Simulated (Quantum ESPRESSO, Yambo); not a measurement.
## One-shot and iterated GW across 7 crystals

Aim: the change of gap from eigenvalue and quasiparticle self-consistency over a set of crystals.

Gaps and energies not marked as measured are computed: Yambo 5.3.0, plane waves, norm-conserving files.

The database entry behind the starting cell differs from later determinations by our own check (0.1 to 0.3 % short, probably kX units), so it need not match the best structure at ambient conditions.

In doubt: a PseudoDojo file used here is known to give poor structures and forces (Quantum ESPRESSO, Yambo), which bears on pressures, cells, forces and phonons.

### 1. Method

Loops that did not settle are left out of this table. Each loop was run until the gap settled to 0.01 to 0.02 eV. evGW0 updates the levels in G alone, evGW those in G and W, QSGW levels and orbitals. Where a scheme ran at other bands or cutoff, its change from its own G0W0 step is added to the G0W0 column.

One of the inputs, for PtSeS (1T monolayer (Janus)):

```
HF_and_locXC
gw0
dyson
ppa
em1d
rim_cut
rim_w
RandQpts= 3000000
RandGvec= 100 RL
CUTGeo= "slab z"
RandGvecW= 9 RL
EXXRLvcs= 104 Ry
VXCRLvcs= 416 Ry
Chimod= "HARTREE"
% BndsRnXp
 1 | 73 |
%
NGsBlkXp= 5.5 Ry
% LongDrXp
 1 | 1 | 0 |
%
% GbndRnge
 1 | 73 |
%
DysSolver= "n"
ExtendOut
PPAPntXp= 27.21138 eV
% QPkrange
 1 | 7 | 15 | 29 |
%
```

### 2. The crystals

```tsv
crystal	space group	atoms	Å³/atom	start	mesh	bands	screening cutoff (eV)
PtSeS (1T monolayer (Janus))	P3m1	3	a = 3.66 Å	PBE	6×6×1	73	74.8
CF (chair-type functionalised monolayer)	P-3m1	4	a = 2.61 Å	PBE	9×9×1	71	142.9
CuCl (Nantokite)	F-43m	2	19.7	PBE	4×4×4	138	204.1
CaClF (1T monolayer (Janus))	P3m1	3	a = 3.81 Å	PBE	6×6×1	100	108.8
LiBr (honeycomb monolayer)	P3m1	2	a = 4.24 Å	PBE	6×6×1	112	108.8
HgIBr (1T monolayer (Janus))	P3m1	3	a = 4.26 Å	PBE	6×6×1	98	74.8
Sb (buckled honeycomb monolayer)	P-3m1	2	a = 4.13 Å	PBE	6×6×1	120	108.8
```

### 3. Gaps on the mesh

In eV.

```tsv
crystal	start	G0W0	evGW0
PtSeS (1T monolayer (Janus))	1.68	2.87	3.12
CF (chair-type functionalised monolayer)	3.20	6.92	7.36
CuCl (Nantokite)	0.53	1.13	1.27
CaClF (1T monolayer (Janus))	5.15	8.54	8.68
LiBr (honeycomb monolayer)	5.27	9.69	9.91
HgIBr (1T monolayer (Janus))	1.64	3.09	3.29
Sb (buckled honeycomb monolayer)	1.31	2.10	2.26
```

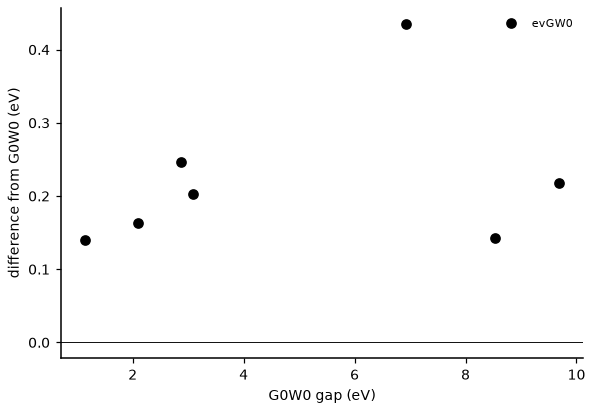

Each treatment against G0W0.

### 4. Differences

```tsv
treatment	crystals	mean change from G0W0 (eV)	least	most	mean change (% of the gap)
evGW0	7	+0.22	+0.14	+0.44	+6
```

### 5. Summary of results

```
crystals     : 7
against G0W0 : evGW0, +0.22 eV on average
```

What this shows: Against G0W0 the mean changes are +0.22 eV (evGW0). With W fixed, the step comes from the poles of G moving away from the gap. Relative to its gap, CuCl (Nantokite) responds most to evGW0: +0.14 eV on 1.13 eV. Vertex terms are left out. For PtSeS: with d states at the gap, one-shot GW leans hard on its start. For HgIBr, LiBr, PtSeS and Sb: the many-body steps are scalar-relativistic: spin-orbit coupling is not in them. For PtSeS: the runs have no spin polarisation. For a closed low-spin shell that is the natural state; where a d or f shell is open it is a constraint, and the gap is then not the crystal's own. For CuCl: a d shell, filled or nearly so, lies near the gap. One-shot GW converges very slowly in bands there, not always from below, and on a semilocal start the gap tends to come out low; starts rich in exact exchange can overshoot instead.

Measured cost of this study's runs, whether or not they are used above (PBE), on shared hosts:

| program | run | formula | atoms | k-mesh | cutoff | bands | screening cutoff | frequencies | hardware | runs | wall time |
| --- | --- | --- | --- | --- | --- | --- | --- | --- | --- | --- | --- |
| Quantum ESPRESSO's pw.x | SCF | various | 2 to 3 | 9×9×1 to 6×6×6 | 76 Ry to 104 Ry | – | – | – | 4 MPI ranks of Arm Neoverse V1 | 5 | 7.2 to 51 s each |
| Quantum ESPRESSO's pw.x | bands at fixed density | various | 2 to 3 | – | 76 Ry to 104 Ry | – | – | – | 4 MPI ranks of Arm Neoverse V1 | 5 | 5.6 to 28 s each |
| Quantum ESPRESSO's pw.x | states at fixed density | various | 2 to 3 | 6×6×1 to 4×4×4 | 76 Ry to 104 Ry | 73 to 138 | – | – | 4 MPI ranks of Arm Neoverse V1 | 5 | 9.2 to 47 s each |
| Quantum ESPRESSO's pw.x | cell relaxation | Sb; CaClF | 2 to 3 | 9×9×1 | 80 Ry to 84 Ry | – | – | – | 4 MPI ranks of Arm Neoverse V2 | 2 | 3 to 3.8 min each |
| Quantum ESPRESSO's pw.x | cell relaxation | LiBr; PtSeS | 2 to 3 | 9×9×1 | 74 Ry to 86 Ry | – | – | – | 4 MPI ranks of Arm Neoverse V1 | 2 | 2.2 to 6.1 min each |
| Quantum ESPRESSO's pw.x | SCF | CaClF | 3 | 9×9×1 | 72 Ry | – | – | – | 4 MPI ranks of Arm Neoverse V2 | 1 | 13 s |
| Quantum ESPRESSO's pw.x | bands at fixed density | CaClF | 3 | – | 72 Ry | – | – | – | 4 MPI ranks of Arm Neoverse V2 | 1 | 12 s |
| Quantum ESPRESSO's pw.x | states at fixed density | CaClF | 3 | 6×6×1 | 72 Ry | 100 | – | – | 4 MPI ranks of Arm Neoverse V2 | 1 | 24 s |
| Quantum ESPRESSO's pw.x | SCF | CF | 4 | 15×15×1 | 74 Ry | – | – | – | 8 MPI ranks of Arm Neoverse V1 | 1 | 8.4 s |
| Quantum ESPRESSO's pw.x | bands at fixed density | CF | 4 | – | 74 Ry | – | – | – | 8 MPI ranks of Arm Neoverse V1 | 1 | 3 s |
| Quantum ESPRESSO's pw.x | states at fixed density | CF | 4 | 9×9×1 | 74 Ry | 71 | – | – | 8 MPI ranks of Arm Neoverse V1 | 1 | 6.3 s |

Each time is that of one step. Some steps read the files of earlier runs, which need not all be listed here.

[Logs are printed without paths, hosts, clocks, repeated set-up lines and the standing remarks that a program may print on its own settings, such as how far it seeks lower states.]

[Left out beforehand: crystals with runaway screening, known faults of the files or negative or very small gaps, and measured values struck by readers.]

[Hosts, paths, dates, database ids (printed as entryN), source tags and the programs' standing remarks are cut or masked in the printed files.]

[This study's Quantum ESPRESSO runs used version 7.5.]
